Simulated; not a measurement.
## CH₁₁GaGe₂Si: molecular dynamics (part 1 of 2)

- system: CH₁₁GaGe₂Si
- method: RKS r2SCAN-d3bjatm/def2-SVP

The geometry comes from this level: PBE0-D4/def2-TZVP. Figures and captions count atoms from 1; the log counts them from 0 in places.

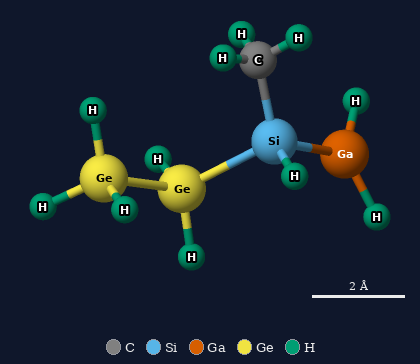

*The starting structure (ball-and-stick view, seen at a tilt). Sticks mark near contacts.*

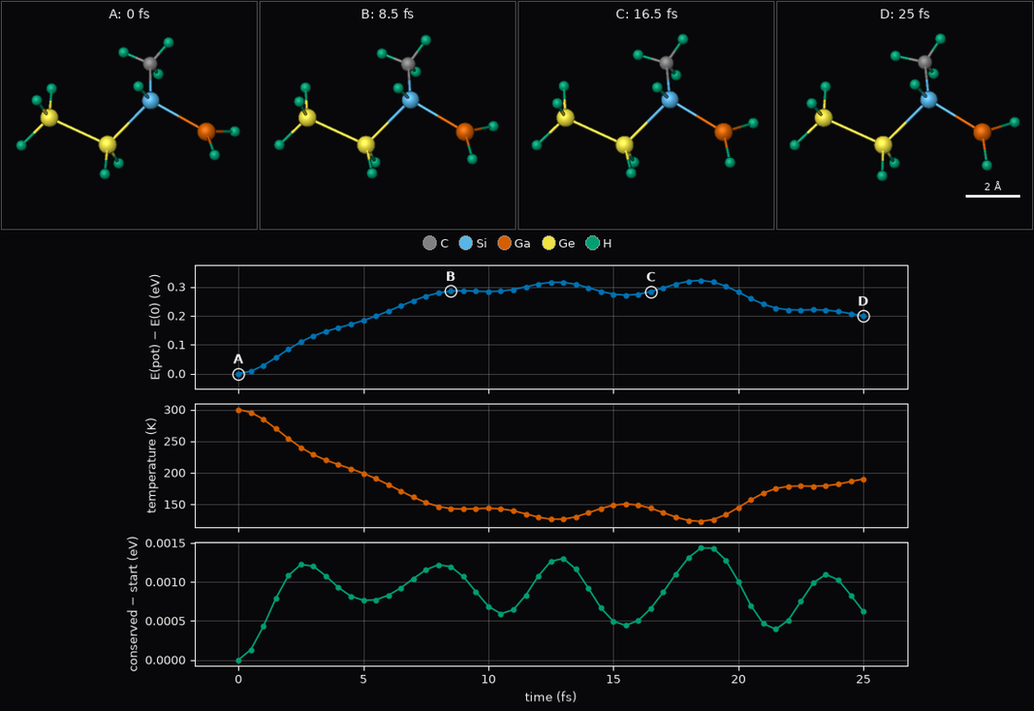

*Frames of the molecular dynamics (ball-and-stick, seen at a tilt) above the curves, on which the letters mark them.*

The trajectory kept here has 51 frames over 25 fs. The temperature starts at 300 K, ranges from 123 to 300 K and averages 152 K over the second half. The potential energy ends 0.200 eV above its first value. The conserved quantity stays within 0.0014 eV. After an unweighted best fit of the last frame on the first, the root-mean-square displacement is 0.20 Å, and H10 has moved furthest (0.49 Å).

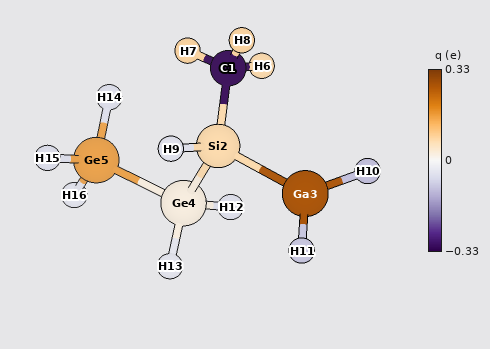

*Mulliken charges, as the colour of each atom (ball-and-stick view, seen at a tilt; atoms are numbered from 1 in the order of the input).*

By element: C −0.32, Si +0.07, Ga +0.27, Ge +0.03 to +0.17 and H −0.10 to +0.09 e.

These pictures come from the run below.

The input
```yaml
crystal:
  periodic: [false, false, false]
  atoms:
    - {symbol: C, position_ang: [0.462517, 1.729361, -1.033139]}
    - {symbol: Si, position_ang: [0.973851, 0.507579, 0.307507]}
    - {symbol: Ga, position_ang: [3.146844, -0.474756, 0.021946]}
    - {symbol: Ge, position_ang: [-0.575165, -1.311990, 0.323260]}
    - {symbol: Ge, position_ang: [-2.850864, -0.504065, 0.549520]}
    - {symbol: H, position_ang: [0.519947, 1.262786, -2.018891]}
    - {symbol: H, position_ang: [-0.562037, 2.074430, -0.877628]}
    - {symbol: H, position_ang: [1.119433, 2.601952, -1.034457]}
    - {symbol: H, position_ang: [0.845394, 1.149202, 1.650093]}
    - {symbol: H, position_ang: [3.838476, -0.516680, -1.392940]}
    - {symbol: H, position_ang: [3.878854, -1.177467, 1.224110]}
    - {symbol: H, position_ang: [-0.472157, -2.117684, -0.989772]}
    - {symbol: H, position_ang: [-0.269428, -2.289850, 1.474961]}
    - {symbol: H, position_ang: [-3.177718, 0.466707, -0.599423]}
    - {symbol: H, position_ang: [-3.006341, 0.254926, 1.878287]}
    - {symbol: H, position_ang: [-3.871596, -1.654452, 0.516537]}
basis:
  gaussian: {orbitals: def2-SVP}
hamiltonian: {xc: {name: r2SCAN}, dispersion: d3bjatm}
md: {timestep: 0.5 fs, n_steps: 50, ensemble: nve, temperature: 300, initial_velocities: maxwell_boltzmann, seed: 858}
```

Command:
```bash
dft run in.yaml --threads 2 --pin off --events-out ev --progress --plain --max-ram 32768MiB --backend cuda --devices 0, --max-vram 18GiB
```

The program's output
```
Functional definition: r2SCAN
  name "r2SCAN"
  cite "Furness, Kaplan, Ning, Perdew & Sun, J. Phys. Chem. Lett. 11, 8208 (2020) doi:10.1021/acs.jpclett.0c02405"
  cite "Furness, Kaplan, Ning, Perdew & Sun, J. Phys. Chem. Lett. 11, 9248 (2020) doi:10.1021/acs.jpclett.0c03077"
  parent r2scan
  parameter k0 = 0.174
  parameter k1 = 0.065
  parameter a1 = 4.9479
  exchange = r2scan_x(k0 = k0, k1 = k1, a1 = a1)
  correlation = r2scan_c
2049 factors; their error is unknown
mean field evaluation 1: about -174476.2536 eV, gradient 5.5e1 eV
mean field evaluation 2: about -174469.5558 eV, gradient 7.3e1 eV
mean field evaluation 4: about -174482.6362 eV, gradient 3.0e0 eV
mean field evaluation 8: about -174482.6658 eV, gradient 4.1e-2 eV
mean field evaluation 16: about -174482.5402 eV, gradient 1.5e-4 eV
mean field -174482.54022337 eV, -6412.1150846952 hartree, gradient 3.6e-5 eV, S^2 0.000000; 0 other end points of the search recorded, 0 dependent functions left out
the calculation of the forces begins
reference -174482.54023961 eV, -6412.1150852923 hartree; 63, 63 occupied and 120, 120 virtual orbitals, 2049 factors
md step     0: t =     0.00 fs  T =   300.0 K  F+E_penalty+E_count = -174482.66810944 eV  E_kin = 0.542892 eV  conserved = -174482.12521744 eV  (28 SCF iters)
these checks for a lower state are left out or cut short: starts, cluster_reference, orbital_swaps, neighbouring_geometries, increment
2049 factors; their error is unknown
mean field -174482.53199235 eV, -6412.1147822110 hartree, gradient 1.0e-5 eV, S^2 0.000000; 0 other end points of the search recorded, 0 dependent functions left out
the calculation of the forces begins
reference -174482.53200859 eV, -6412.1147828077 hartree; 63, 63 occupied and 120, 120 virtual orbitals, 2049 factors
md step     1: t =     0.50 fs  T =   295.5 K  F+E_penalty+E_count = -174482.65988246 eV  E_kin = 0.534796 eV  conserved = -174482.12508644 eV  (30 SCF iters)
[... from here on the SCF iterations and repeated set-up lines of each step are left out, up to the last step ...]
md step     2: t =     1.00 fs  T =   284.6 K  F+E_penalty+E_count = -174482.63988533 eV  E_kin = 0.515098 eV  conserved = -174482.12478771 eV  (30 SCF iters)
md step     3: t =     1.50 fs  T =   269.8 K  F+E_penalty+E_count = -174482.61273880 eV  E_kin = 0.488311 eV  conserved = -174482.12442812 eV  (30 SCF iters)
md step     4: t =     2.00 fs  T =   254.1 K  F+E_penalty+E_count = -174482.58400873 eV  E_kin = 0.459874 eV  conserved = -174482.12413454 eV  (30 SCF iters)
md step     5: t =     2.50 fs  T =   240.0 K  F+E_penalty+E_count = -174482.55826315 eV  E_kin = 0.434269 eV  conserved = -174482.12399390 eV  (30 SCF iters)
md step     6: t =     3.00 fs  T =   228.6 K  F+E_penalty+E_count = -174482.53773561 eV  E_kin = 0.413720 eV  conserved = -174482.12401530 eV  (30 SCF iters)
md step     7: t =     3.50 fs  T =   219.9 K  F+E_penalty+E_count = -174482.52215372 eV  E_kin = 0.398014 eV  conserved = -174482.12413997 eV  (30 SCF iters)
md step     8: t =     4.00 fs  T =   212.9 K  F+E_penalty+E_count = -174482.50959301 eV  E_kin = 0.385305 eV  conserved = -174482.12428798 eV  (30 SCF iters)
md step     9: t =     4.50 fs  T =   206.3 K  F+E_penalty+E_count = -174482.49769442 eV  E_kin = 0.373294 eV  conserved = -174482.12440035 eV  (30 SCF iters)
md step    10: t =     5.00 fs  T =   199.0 K  F+E_penalty+E_count = -174482.48460895 eV  E_kin = 0.360156 eV  conserved = -174482.12445268 eV  (30 SCF iters)
md step    11: t =     5.50 fs  T =   190.6 K  F+E_penalty+E_count = -174482.46942817 eV  E_kin = 0.344982 eV  conserved = -174482.12444600 eV  (30 SCF iters)
md step    12: t =     6.00 fs  T =   181.2 K  F+E_penalty+E_count = -174482.45221791 eV  E_kin = 0.327828 eV  conserved = -174482.12438949 eV  (30 SCF iters)
md step    13: t =     6.50 fs  T =   171.1 K  F+E_penalty+E_count = -174482.43388655 eV  E_kin = 0.309593 eV  conserved = -174482.12429379 eV  (30 SCF iters)
md step    14: t =     7.00 fs  T =   161.3 K  F+E_penalty+E_count = -174482.41599911 eV  E_kin = 0.291825 eV  conserved = -174482.12417446 eV  (31 SCF iters)
md step    15: t =     7.50 fs  T =   152.8 K  F+E_penalty+E_count = -174482.40049037 eV  E_kin = 0.276428 eV  conserved = -174482.12406192 eV  (31 SCF iters)
md step    16: t =     8.00 fs  T =   146.5 K  F+E_penalty+E_count = -174482.38916732 eV  E_kin = 0.265170 eV  conserved = -174482.12399711 eV  (31 SCF iters)
md step    17: t =     8.50 fs  T =   143.1 K  F+E_penalty+E_count = -174482.38304174 eV  E_kin = 0.259020 eV  conserved = -174482.12402204 eV  (31 SCF iters)
md step    18: t =     9.00 fs  T =   142.3 K  F+E_penalty+E_count = -174482.38171998 eV  E_kin = 0.257572 eV  conserved = -174482.12414826 eV  (29 SCF iters)
md step    19: t =     9.50 fs  T =   143.1 K  F+E_penalty+E_count = -174482.38325289 eV  E_kin = 0.258911 eV  conserved = -174482.12434224 eV  (30 SCF iters)
md step    20: t =    10.00 fs  T =   143.8 K  F+E_penalty+E_count = -174482.38468625 eV  E_kin = 0.260157 eV  conserved = -174482.12452905 eV  (30 SCF iters)
md step    21: t =    10.50 fs  T =   142.9 K  F+E_penalty+E_count = -174482.38321724 eV  E_kin = 0.258593 eV  conserved = -174482.12462388 eV  (30 SCF iters)
md step    22: t =    11.00 fs  T =   139.8 K  F+E_penalty+E_count = -174482.37748434 eV  E_kin = 0.252911 eV  conserved = -174482.12457354 eV  (30 SCF iters)
md step    23: t =    11.50 fs  T =   134.8 K  F+E_penalty+E_count = -174482.36836517 eV  E_kin = 0.243978 eV  conserved = -174482.12438690 eV  (30 SCF iters)
md step    24: t =    12.00 fs  T =   129.7 K  F+E_penalty+E_count = -174482.35880787 eV  E_kin = 0.234666 eV  conserved = -174482.12414169 eV  (31 SCF iters)
md step    25: t =    12.50 fs  T =   126.4 K  F+E_penalty+E_count = -174482.35262167 eV  E_kin = 0.228668 eV  conserved = -174482.12395343 eV  (30 SCF iters)
md step    26: t =    13.00 fs  T =   126.4 K  F+E_penalty+E_count = -174482.35271137 eV  E_kin = 0.228795 eV  conserved = -174482.12391683 eV  (31 SCF iters)
md step    27: t =    13.50 fs  T =   130.2 K  F+E_penalty+E_count = -174482.35964407 eV  E_kin = 0.235592 eV  conserved = -174482.12405220 eV  (31 SCF iters)
md step    28: t =    14.00 fs  T =   136.5 K  F+E_penalty+E_count = -174482.37133177 eV  E_kin = 0.247035 eV  conserved = -174482.12429712 eV  (31 SCF iters)
md step    29: t =    14.50 fs  T =   143.3 K  F+E_penalty+E_count = -174482.38395148 eV  E_kin = 0.259403 eV  conserved = -174482.12454886 eV  (31 SCF iters)
md step    30: t =    15.00 fs  T =   148.5 K  F+E_penalty+E_count = -174482.39349897 eV  E_kin = 0.268777 eV  conserved = -174482.12472155 eV  (31 SCF iters)
md step    31: t =    15.50 fs  T =   150.5 K  F+E_penalty+E_count = -174482.39714488 eV  E_kin = 0.272370 eV  conserved = -174482.12477465 eV  (31 SCF iters)
md step    32: t =    16.00 fs  T =   148.8 K  F+E_penalty+E_count = -174482.39391580 eV  E_kin = 0.269205 eV  conserved = -174482.12471102 eV  (30 SCF iters)
md step    33: t =    16.50 fs  T =   143.8 K  F+E_penalty+E_count = -174482.38470633 eV  E_kin = 0.260149 eV  conserved = -174482.12455708 eV  (30 SCF iters)
md step    34: t =    17.00 fs  T =   136.8 K  F+E_penalty+E_count = -174482.37189697 eV  E_kin = 0.247551 eV  conserved = -174482.12434630 eV  (30 SCF iters)
md step    35: t =    17.50 fs  T =   129.7 K  F+E_penalty+E_count = -174482.35881911 eV  E_kin = 0.234704 eV  conserved = -174482.12411544 eV  (30 SCF iters)
md step    36: t =    18.00 fs  T =   124.5 K  F+E_penalty+E_count = -174482.34913720 eV  E_kin = 0.225228 eV  conserved = -174482.12390916 eV  (31 SCF iters)
md step    37: t =    18.50 fs  T =   122.9 K  F+E_penalty+E_count = -174482.34610449 eV  E_kin = 0.222322 eV  conserved = -174482.12378208 eV  (31 SCF iters)
md step    38: t =    19.00 fs  T =   125.9 K  F+E_penalty+E_count = -174482.35170105 eV  E_kin = 0.227917 eV  conserved = -174482.12378424 eV  (30 SCF iters)
md step    39: t =    19.50 fs  T =   133.7 K  F+E_penalty+E_count = -174482.36587001 eV  E_kin = 0.241933 eV  conserved = -174482.12393682 eV  (31 SCF iters)
md step    40: t =    20.00 fs  T =   144.8 K  F+E_penalty+E_count = -174482.38622732 eV  E_kin = 0.262018 eV  conserved = -174482.12420911 eV  (31 SCF iters)
md step    41: t =    20.50 fs  T =   157.0 K  F+E_penalty+E_count = -174482.40857077 eV  E_kin = 0.284053 eV  conserved = -174482.12451728 eV  (31 SCF iters)
md step    42: t =    21.00 fs  T =   167.7 K  F+E_penalty+E_count = -174482.42818958 eV  E_kin = 0.303437 eV  conserved = -174482.12475244 eV  (30 SCF iters)
md step    43: t =    21.50 fs  T =   175.0 K  F+E_penalty+E_count = -174482.44154686 eV  E_kin = 0.316722 eV  conserved = -174482.12482439 eV  (30 SCF iters)
md step    44: t =    22.00 fs  T =   178.4 K  F+E_penalty+E_count = -174482.44763841 eV  E_kin = 0.322930 eV  conserved = -174482.12470831 eV  (30 SCF iters)
md step    45: t =    22.50 fs  T =   179.0 K  F+E_penalty+E_count = -174482.44833692 eV  E_kin = 0.323870 eV  conserved = -174482.12446727 eV  (30 SCF iters)
md step    46: t =    23.00 fs  T =   178.6 K  F+E_penalty+E_count = -174482.44740364 eV  E_kin = 0.323175 eV  conserved = -174482.12422869 eV  (30 SCF iters)
md step    47: t =    23.50 fs  T =   179.3 K  F+E_penalty+E_count = -174482.44853147 eV  E_kin = 0.324411 eV  conserved = -174482.12412002 eV  (30 SCF iters)
md step    48: t =    24.00 fs  T =   181.9 K  F+E_penalty+E_count = -174482.45343094 eV  E_kin = 0.329240 eV  conserved = -174482.12419088 eV  (30 SCF iters)
md step    49: t =    24.50 fs  T =   186.1 K  F+E_penalty+E_count = -174482.46107661 eV  E_kin = 0.336690 eV  conserved = -174482.12438696 eV  (31 SCF iters)
these checks for a lower state are left out or cut short: starts, cluster_reference, orbital_swaps, neighbouring_geometries, increment
2049 factors; their error is unknown
mean field -174482.34169349 eV, -6412.1077888566 hartree, gradient 9.3e-6 eV, S^2 0.000000; 0 other end points of the search recorded, 0 dependent functions left out
the calculation of the forces begins
reference -174482.34170971 eV, -6412.1077894528 hartree; 63, 63 occupied and 120, 120 virtual orbitals, 2049 factors
2049 factors; their error is unknown
mean field evaluation 416: about -174482.4677 eV, gradient 2.2e-1 eV
mean field -174482.34169349 eV, -6412.1077888566 hartree, gradient 9.4e-6 eV, S^2 0.000000; 1 other end points of the search recorded, 0 dependent functions left out
the calculation of the forces begins
reference -174482.34170971 eV, -6412.1077894528 hartree; 63, 63 occupied and 120, 120 virtual orbitals, 2049 factors
md step    50: t =    25.00 fs  T =   190.0 K  F+E_penalty+E_count = -174482.46848908 eV  E_kin = 0.343894 eV  conserved = -174482.12459533 eV  (30 SCF iters)
Total energy: -174482.46850531 eV, -6412.1124491050 hartree
Atom 0 at     0.409600     1.778205    -1.090874 Å, force    -0.962763    -1.472427     0.293383 eV/Å
Atom 1 at     1.054158     0.546595     0.242572 Å, force    -1.101081     0.225998     0.481882 eV/Å
Atom 2 at     3.171914    -0.485266     0.056905 Å, force     0.270287     0.002569    -0.309676 eV/Å
Atom 3 at    -0.576535    -1.320787     0.297718 Å, force     0.247028     0.118664     0.174639 eV/Å
Atom 4 at    -2.892138    -0.507715     0.575036 Å, force     0.616505    -0.149996     1.011719 eV/Å
Atom 5 at     0.494141     1.269154    -2.068008 Å, force    -0.027473     0.229869    -0.013502 eV/Å
Atom 6 at    -0.692398     1.922964    -0.882804 Å, force     0.926767     0.132213    -0.203853 eV/Å
Atom 7 at     0.939449     2.716219    -1.119953 Å, force     0.303921     0.690173     0.026677 eV/Å
Atom 8 at     0.864246     1.226897     1.598999 Å, force     0.113575    -0.262795    -0.301281 eV/Å
Atom 9 at     4.039122    -0.128871    -1.204562 Å, force     0.077975    -0.035688    -0.020513 eV/Å
Atom 10 at     3.725948    -1.593437     1.010242 Å, force    -0.074632     0.037784     0.104892 eV/Å
Atom 11 at    -0.476972    -2.119727    -1.030281 Å, force    -0.030991     0.064007     0.078721 eV/Å
Atom 12 at    -0.203197    -2.349702     1.432265 Å, force    -0.180827     0.384472    -0.338298 eV/Å
Atom 13 at    -3.208284     0.546910    -0.463609 Å, force    -0.186872     0.167249    -0.317600 eV/Å
Atom 14 at    -2.986640     0.156019     1.989006 Å, force     0.096349    -0.040040    -0.386577 eV/Å
Atom 15 at    -3.920998    -1.637826     0.650476 Å, force    -0.087768    -0.092050    -0.280614 eV/Å
Dipole moment:    -0.000748     0.171655    -0.109355 e Å
```

Trajectory as extended XYZ (Å, eV, eV/Å), 13 of the 51 frames kept, from step=0 to step=50
```
16
Properties=species:S:1:pos:R:3:forces:R:3 step=0 time_fs=0.0 energy=-174482.66811 temperature=300.0
C     0.4625    1.7294   -1.0331    0.0448  -0.1243   0.1121
Si    0.9739    0.5076    0.3075    0.1357  -0.1465   0.0202
Ga    3.1468   -0.4748    0.0219   -0.0002  -0.0042  -0.0017
Ge   -0.5752   -1.3120    0.3233   -0.0342  -0.0266   0.0023
Ge   -2.8509   -0.5041    0.5495    0.0226  -0.0017  -0.0036
H     0.5199    1.2628   -2.0189    0.0119  -0.1221  -0.2909
H    -0.5620    2.0744   -0.8776   -0.2969   0.1151   0.0359
H     1.1194    2.6020   -1.0345    0.1829   0.2553  -0.0062
H     0.8454    1.1492    1.6501   -0.0168   0.0508   0.1267
H     3.8385   -0.5167   -1.3929   -0.0222  -0.0054   0.0505
H     3.8789   -1.1775    1.2241   -0.0234   0.0202  -0.0454
H    -0.4722   -2.1177   -0.9898   -0.0029  -0.0014   0.0075
H    -0.2694   -2.2898    1.4750   -0.0058  -0.0007  -0.0078
H    -3.1777    0.4667   -0.5994   -0.0007  -0.0125   0.0151
H    -3.0063    0.2549    1.8783   -0.0002  -0.0059  -0.0146
H    -3.8716   -1.6545    0.5165    0.0055   0.0099   0.0000
```

The run behind this (16 atoms in its input) took 82 s of wall time on one NVIDIA H100 GPU, with 2 threads of AMD EPYC 7R13. The host and GPU were shared, so the time is rough. The program was a development build.
